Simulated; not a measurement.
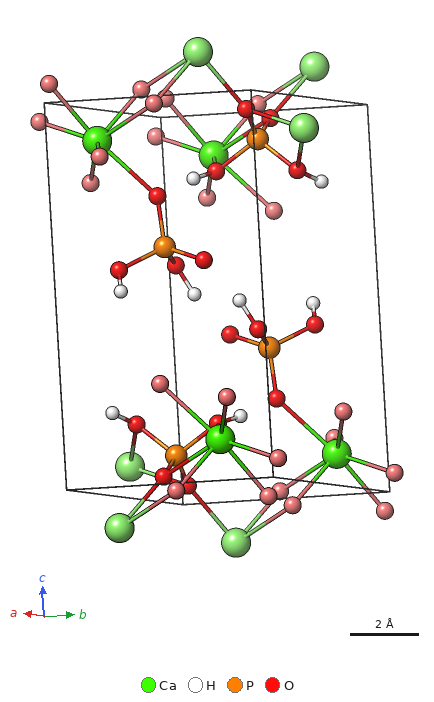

Figure 1. The structure (ball-and-stick view of the cell of the calculation, seen at an oblique angle; neighbours outside the cell are drawn fainter).

# Single-point calculation of CaP₂H₄O₈

System: CaP₂H₄O₈ (30 atoms in the cell).
Method: DFT, PBE, dispersion d3bj, plane waves, PAW, no spin polarisation.

The structure derives from an entry of the Crystallography Open Database.

The input:
```yaml
crystal:
  lattice:
    - [5.6207416911, 0.0053744489, 0.0313425734]
    - [-2.5594048071, 5.7107809495, -0.0173496248]
    - [-1.3126421266, -1.2955421029, 11.7071942056]
  atoms:
    - { symbol: Ca, position: [0.036912997, 0.7756605155, 0.1041632006] }
    - { symbol: Ca, position: [0.963087003, 0.2243394845, 0.8958367994] }
    - { symbol: H, position: [0.4336722735, 0.5433517916, 0.1943873862] }
    - { symbol: H, position: [0.5663277265, 0.4566482084, 0.8056126138] }
    - { symbol: H, position: [0.6625491301, 0.6987786864, 0.4792906967] }
    - { symbol: H, position: [0.3374508699, 0.3012213136, 0.5207093033] }
    - { symbol: H, position: [0.0490664772, 0.7106880027, 0.494895944] }
    - { symbol: H, position: [0.9509335228, 0.2893119973, 0.505104056] }
    - { symbol: H, position: [0.688161715, 0.06861732, 0.2083488994] }
    - { symbol: H, position: [0.311838285, 0.93138268, 0.7916511006] }
    - { symbol: P, position: [0.5301274741, 0.276439567, 0.0974651967] }
    - { symbol: P, position: [0.4698725259, 0.723560433, 0.9025348033] }
    - { symbol: P, position: [0.2747637837, 0.6126616762, 0.374670711] }
    - { symbol: P, position: [0.7252362163, 0.3873383238, 0.625329289] }
    - { symbol: O, position: [0.7629284889, 0.3394964075, 0.0323695235] }
    - { symbol: O, position: [0.2370715111, 0.6605035925, 0.9676304765] }
    - { symbol: O, position: [0.1720172599, 0.3702020391, 0.4205750845] }
    - { symbol: O, position: [0.8279827401, 0.6297979609, 0.5794249155] }
    - { symbol: O, position: [0.5916079343, 0.5200757109, 0.170341928] }
    - { symbol: O, position: [0.4083920657, 0.4799242891, 0.829658072] }
    - { symbol: O, position: [0.5199511171, 0.0883532608, 0.1845160487] }
    - { symbol: O, position: [0.4800488829, 0.9116467392, 0.8154839513] }
    - { symbol: O, position: [0.1613552662, 0.7761900698, 0.4334337129] }
    - { symbol: O, position: [0.8386447338, 0.2238099302, 0.5665662871] }
    - { symbol: O, position: [0.2522415435, 0.1691613192, 0.0338981061] }
    - { symbol: O, position: [0.7477584565, 0.8308386808, 0.9661018939] }
    - { symbol: O, position: [0.5868509395, 0.7381794413, 0.4063532679] }
    - { symbol: O, position: [0.4131490605, 0.2618205587, 0.5936467321] }
    - { symbol: O, position: [0.218988206, 0.6025684471, 0.2457970863] }
    - { symbol: O, position: [0.781011794, 0.3974315529, 0.7542029137] }
basis:
  ecutwfc: 420
kpoints:
  mp_grid: { grid: [4, 4, 2] }
hamiltonian:
  xc: pbe
  dispersion: d3bj
scf:
  occupations: { method: fermi_dirac, width: 0.025 }
output:
  forces: true
  eigenvalues: true
  stress: true
accuracy: low
```

Run as:
```bash
dft run input.yaml --threads 8 --pin off --max-ram 16384MiB --backend cpu --events-out ev --progress --plain --runs-dir out
```

What the program printed:
```
Engine: dft, x86_64-unknown-linux-gnu
Pseudopotentials: kind: paw
Pseudopotential: Ca, paw, valence charge 10, recommended cutoff 420 eV (normal), Ca.paw
Pseudopotential: H, paw, valence charge 1, recommended cutoff 420 eV (normal), H.paw
Pseudopotential: P, paw, valence charge 5, recommended cutoff 420 eV (normal), P.paw
Pseudopotential: O, paw, valence charge 6, recommended cutoff 420 eV (normal), O.paw
Functional definition: PBE
  parameter kappa = 0.804
  parameter beta = 0.06672455060314922
  exchange = pbe_x(kappa = kappa, mu = beta*pi^2/3)
  correlation = pbe_c(beta = beta)
Crystal: 30 atoms, lattice volume = 376.161 Å³
Basis set: ecut = 420 eV, 7357 PW (Γ), exchange–correlation on 80×90×160 points (8 copies of the dense FFT grid, shifted against one another)
Bands: 102, of which v1, the nominal top of the filled ones, is band 72 counted from 1 (71 counted from 0)
Symmetry: 2 space group operations
Space group: P-1 (ITA 2), of the structure as read, at distance tolerance 7.2e-5 Å
k-points: 20 of 32
Non-local potential: Ca, projectors of the file, l = 0: 3, l = 1: 2, l = 2: 2
Non-local potential: H, projectors of the file, l = 0: 2, l = 1: 1
Non-local potential: P, projectors of the file, l = 0: 2, l = 1: 2, l = 2: 2
Non-local potential: O, projectors of the file, l = 0: 2, l = 1: 2, l = 2: 1
PAW form: soft (Blöchl's): semilocal exchange-correlation on the pseudo side does not see the compensation charge
PAW one-centre angular grid: Ca, 110 points (default); XC on 64 Gauss nodes
PAW one-centre angular grid: H, 110 points (default); XC on 64 Gauss nodes
PAW one-centre angular grid: P, 110 points (default); XC on 64 Gauss nodes
PAW one-centre angular grid: O, 110 points (default); XC on 64 Gauss nodes
Initial density: superposition of atomic densities (neutral atoms: chi_scale 0, normalization atom), corrected by the library's trained network
Initial wavefunctions: pseudopotential atomic-orbital guess
Functional: x = pbe(κ = 0.804, μ = 0.2195149727645171), c = pbe(β = 0.06672455060314922)
SCF iter   1: F=—  HF=-15882.173648 eV  |F-HF|=—  |Δ(HF+E_count)|=         —  Δρ=3.31e-3  dr2=9.73e-2  ethr=1.77e-3  ⟨swp⟩=9.9  Hψ=12891  notcnv=0  defer=258
preconditioner: auto → Resta (q_TF=auto, 2.325 Å⁻¹)  ε∞=2.9  [insulator: Δε(μ)=3.835 eV  Ē_g=16.635 eV  σ=0.025 eV  W_gap=1.00  n_scr=78 (ndim 8)  ℏωp=22.7 eV  f_vac=0.226  D(μ)=0.00/eV (n_scr^D=0)  ε∞_Penn≈2.9]
SCF iter   2: F=—  HF=-15882.147441 eV  |F-HF|=—  |Δ(HF+E_count)|=   2.62e-2  Δρ=1.58e-3  dr2=2.61e-2  ethr=6.76e-5  ⟨swp⟩=3.0  Hψ=3396  notcnv=0  defer=462
SCF iter   3: F=—  HF=-15882.138285 eV  |F-HF|=—  |Δ(HF+E_count)|=   9.16e-3  Δρ=8.52e-4  dr2=7.68e-3  ethr=1.81e-5  ⟨swp⟩=3.0  Hψ=2720  notcnv=0  defer=82
automatic band count: iteration 3 solves 83 bands in place of 102: the levels show a gap, and the empty bands left out lie too high to hold charge; the band table lists the bands solved (type scf.n_extra_bands for more)
SCF iter   4: F=—  HF=-15882.135528 eV  |F-HF|=—  |Δ(HF+E_count)|=   2.76e-3  Δρ=3.90e-4  dr2=6.86e-4  ethr=5.33e-6  ⟨swp⟩=3.5  Hψ=3225  notcnv=0  defer=82
SCF iter   5: F=—  HF=-15882.135443 eV  |F-HF|=—  |Δ(HF+E_count)|=   8.52e-5  Δρ=2.16e-4  dr2=1.46e-4  ethr=4.76e-7  ⟨swp⟩=2.4  Hψ=3023  notcnv=0  defer=81
SCF iter   6: F=—  HF=-15882.135433 eV  |F-HF|=—  |Δ(HF+E_count)|=   1.00e-5  Δρ=5.51e-5  dr2=9.01e-6  ethr=1.01e-7  ⟨swp⟩=2.6  Hψ=2712  notcnv=0  defer=81
SCF iter   7: F=—  HF=-15882.135562 eV  |F-HF|=—  |Δ(HF+E_count)|=   1.29e-4  Δρ=1.92e-5  dr2=1.24e-6  ethr=6.26e-9  ⟨swp⟩=2.7  Hψ=2805  notcnv=0  defer=81
SCF iter   8: F=—  HF=-15882.135563 eV  |F-HF|=—  |Δ(HF+E_count)|=   9.02e-7  Δρ=1.19e-5  dr2=4.19e-7  ethr=8.64e-10  ⟨swp⟩=3.0  Hψ=3023  notcnv=0  defer=81
SCF iter   9: F=-15882.135563 eV  HF=-15882.135563 eV  |F-HF|=2.02e-8  |Δ(HF+E_count)|=   1.28e-8  Δρ=2.46e-6  dr2=1.82e-8  ethr=6.94e-11  ⟨swp⟩=15.0  Hψ=9308  notcnv=0
SCF 1 converged in 9 iterations: F = -15882.135563 eV  dr2 = 1.82e-8
  greatest PAW one-centre occupation: 0.995 electrons in one spin orbital (limit 2), on the Ca atom at site 1 (counted from 0), in its partial waves of l = 0
SCF converged after 9 iterations
Free energy (F): -15882.135563 eV
Harris-Foulkes:  -15882.135563 eV  (|F-HF|=2.02e-8)
Internal energy: -15882.135563 eV  (E = F + TS)
E sigma→0 (E₀):  -15882.135563 eV
Fermi energy:    3.830811 eV
--- Per-component energies (eV) ---
  E_band       = -1131.460417
  E_kinetic    = 3806.670354
  E_local      = -11753.591396  (includes V_loc(G=0)·N_el)
  E_nonlocal   = 1029.684200
  E_hartree    = 4363.080720
  E_xc         = -1781.635355
  E_vxc        = -2195.759249  (∫ρ·V_xc dr)
  E_paw        = -6534.444643  (= ΣΔE_a)
  E_vpaw       = -744.656131  (= ΣTr[D̂ρ^β])
  E_aug_tail   = 0.031197  (compensation charges beyond the density's cutoff)
  E_ewald      = -5009.007512
  E_disp       = -2.923127  (pairwise vdW)
  E_smearing   = -0.000000  (= −TS)
  E_closure    = -0.000000  (closes the sum)
  Σ components = -15882.135563   (vs F -15882.135563, Δ=0.00e0)
--- Forces (eV/Å), atoms counted from 1 ---
  atom   1  Ca     0.45069063    -0.64448823     0.31661915
  atom   2  Ca    -0.45069063     0.64448823    -0.31661915
  atom   3  H     -0.52805838     0.11084882     0.47636557
  atom   4  H      0.52805838    -0.11084882    -0.47636557
  atom   5  H      0.01062050     0.00902051     0.03362767
  atom   6  H     -0.01062050    -0.00902051    -0.03362767
  atom   7  H     -0.20103838    -0.02601001     0.10646159
  atom   8  H      0.20103838     0.02601001    -0.10646159
  atom   9  H     -1.80569144     0.48496454    -0.18706584
  atom  10  H      1.80569144    -0.48496454     0.18706584
  atom  11  P      0.13754727     1.24397625     0.23354941
  atom  12  P     -0.13754727    -1.24397625    -0.23354941
  atom  13  P      0.59048600    -0.74290040     2.39341383
  atom  14  P     -0.59048600     0.74290040    -2.39341383
  atom  15  O      0.10836946    -0.18309863    -0.15278223
  atom  16  O     -0.10836946     0.18309863     0.15278223
  atom  17  O     -0.22541941     0.33211820    -0.42630225
  atom  18  O      0.22541941    -0.33211820     0.42630225
  atom  19  O      0.44137331    -0.19734791    -0.50462927
  atom  20  O     -0.44137331     0.19734791     0.50462927
  atom  21  O      1.62315664    -0.77807350     0.52744889
  atom  22  O     -1.62315664     0.77807350    -0.52744889
  atom  23  O      0.08286067     0.18028720    -0.55629219
  atom  24  O     -0.08286067    -0.18028720     0.55629219
  atom  25  O     -0.09571218    -0.35441720     0.00871484
  atom  26  O      0.09571218     0.35441720    -0.00871484
  atom  27  O     -0.38570985     0.04808407    -0.61624651
  atom  28  O      0.38570985    -0.04808407     0.61624651
  atom  29  O     -0.11214002     0.34516994    -1.62027245
  atom  30  O      0.11214002    -0.34516994     1.62027245
  max |Σ_I F_I| component: 0.00e0 eV/Å
--- Stress (GPa, compression-positive) ---
       -1.739448       0.034046      -1.067975
        0.034048      -1.142766       0.132942
       -1.067972       0.132938      -0.949604
  P = ⅓ Tr σ = -1.2773 GPa (-12.773 kbar)
--- Band table (eV; the first three rows and the last of 20) ---
  k-point 0: bands = ["-37.5086", "-37.5023", "-20.2639", "-20.1720", "-18.9307", "-18.9047", "-18.7912", "-18.7403", "-18.5910", "-18.5459", "-18.3188", "-18.2517", "-18.1270", "-17.9889", "-17.4357", "-17.3050", "-16.9172", "-16.8982", "-16.2480", "-16.2252", "-15.9858", "-15.9849", "-15.1980", "-14.8768", "-8.4777", "-8.3038", "-7.1058", "-6.7765", "-6.7490", "-6.0704", "-5.2913", "-4.6861", "-4.5246", "-4.4484", "-4.2769", "-4.0332", "-3.8342", "-3.7146", "-3.6817", "-3.2126", "-2.6824", "-2.6619", "-2.5958", "-2.3317", "-2.1094", "-2.0761", "-1.9734", "-1.6392", "-1.5939", "-1.5829", "-1.2414", "-1.2167", "-1.0969", "-0.5973", "-0.5961", "-0.5159", "-0.4378", "-0.2259", "-0.1645", "-0.1182", "-0.0506", "-0.0463", "0.0596", "0.1273", "0.4750", "0.6299", "1.2059", "1.4551", "1.6713", "1.7835", "1.8508", "2.0914", "5.5102", "6.3007", "7.5963", "7.6040", "7.8312", "7.8416", "8.0623", "8.1214", "8.1350", "8.2334", "8.5942"]
  k-point 1: bands = ["-37.5086", "-37.5024", "-20.2638", "-20.1721", "-18.9313", "-18.9037", "-18.7854", "-18.7371", "-18.5971", "-18.5634", "-18.2668", "-18.2351", "-18.2201", "-17.9361", "-17.4555", "-17.3036", "-16.9172", "-16.8948", "-16.2473", "-16.2261", "-15.9894", "-15.9787", "-15.1998", "-14.8766", "-8.4728", "-8.3072", "-7.0972", "-6.8681", "-6.6653", "-6.0721", "-5.2946", "-4.6555", "-4.5253", "-4.4830", "-4.2597", "-4.0084", "-3.8893", "-3.7216", "-3.6699", "-3.0564", "-2.9770", "-2.6359", "-2.4660", "-2.3354", "-2.1178", "-2.1018", "-1.9510", "-1.6226", "-1.6202", "-1.5968", "-1.2398", "-1.1671", "-1.0555", "-0.7026", "-0.5338", "-0.4699", "-0.4542", "-0.2255", "-0.1695", "-0.1336", "-0.0975", "-0.0332", "0.0552", "0.1356", "0.4792", "0.6296", "1.2039", "1.4518", "1.6756", "1.7817", "1.8500", "2.0912", "5.6104", "6.1834", "7.5800", "7.5996", "7.8198", "7.8477", "8.0637", "8.0659", "8.1599", "8.2135", "8.5925"]
  k-point 2: bands = ["-37.5077", "-37.5033", "-20.2880", "-20.2250", "-18.8392", "-18.8191", "-18.7716", "-18.7216", "-18.5760", "-18.5540", "-18.3331", "-18.2587", "-18.1643", "-17.9977", "-17.4221", "-17.3186", "-16.9677", "-16.9458", "-16.2686", "-16.2074", "-15.9944", "-15.9768", "-15.1993", "-14.8749", "-8.4197", "-8.2941", "-7.0939", "-6.8370", "-6.7626", "-6.1028", "-5.1844", "-4.7493", "-4.4707", "-4.3882", "-4.2817", "-4.0535", "-3.8982", "-3.6665", "-3.5733", "-3.1282", "-2.7183", "-2.6682", "-2.5406", "-2.2619", "-2.2294", "-2.0511", "-2.0103", "-1.7173", "-1.6102", "-1.4665", "-1.3710", "-1.2140", "-1.0784", "-0.8110", "-0.6075", "-0.5070", "-0.4495", "-0.2274", "-0.1784", "-0.1398", "-0.0524", "0.0030", "0.0542", "0.1389", "0.3446", "0.6388", "1.1866", "1.4358", "1.6523", "1.7981", "1.8272", "2.0177", "5.8589", "6.4265", "7.5715", "7.6975", "7.8372", "7.8771", "8.0244", "8.1754", "8.2484", "8.3241", "8.7802"]
  k-point 19: bands = ["-37.5057", "-37.5052", "-20.2061", "-20.2052", "-18.9472", "-18.9056", "-18.7972", "-18.7676", "-18.5816", "-18.5308", "-18.3282", "-18.2012", "-18.0818", "-18.0163", "-17.3592", "-17.3547", "-16.9333", "-16.9236", "-16.4216", "-16.3611", "-15.9228", "-15.9220", "-15.0086", "-14.9844", "-8.3101", "-8.2781", "-6.9232", "-6.8773", "-6.2964", "-6.2388", "-5.0519", "-5.0402", "-4.9296", "-4.7852", "-4.1962", "-4.1299", "-3.7103", "-3.6330", "-3.1271", "-3.1001", "-2.9563", "-2.7630", "-2.2799", "-2.1775", "-2.1240", "-2.0028", "-1.9313", "-1.8692", "-1.5796", "-1.5406", "-1.3904", "-1.3700", "-0.8330", "-0.7629", "-0.5486", "-0.5423", "-0.4355", "-0.4128", "-0.3028", "-0.2172", "-0.1903", "-0.0894", "0.1348", "0.2283", "0.3502", "0.6693", "1.1676", "1.2251", "1.2998", "1.4700", "2.0287", "2.0694", "6.6525", "6.6605", "7.5436", "7.7164", "7.7512", "7.9532", "8.1584", "8.1738", "8.2923", "8.3275", "8.5512"]
```

Key numbers:

| quantity | value |
| --- | --- |
| outcome | converged |
| space group (tolerance 0.01 Å) | P-1 (2) |
| electrons treated | 144 |
| free energy | −15882.1356 eV |
| Fermi energy | 3.831 eV |
| gap on the k-point mesh | 3.42 eV |
| pressure | −1.28 GPa |
| largest force (length of the vector) | 2.575 eV/Å |
| hardware | 8 threads of Intel Xeon (Emerald Rapids), 128 GiB of memory available, shared host |
| wall time | 5.3 s (CPU time 38 s) |
| peak memory | 2.1 GiB |

Remarks:

Settings chosen away from the usual ones: scf.occupations.method set to fermi_dirac (from gaussian); scf.occupations.width set to 0.025 (from 0.02); accuracy set to low. These settings are looser than, or depart from, a standard set-up, so the numbers are not reference values for this system. The input asks for low accuracy.
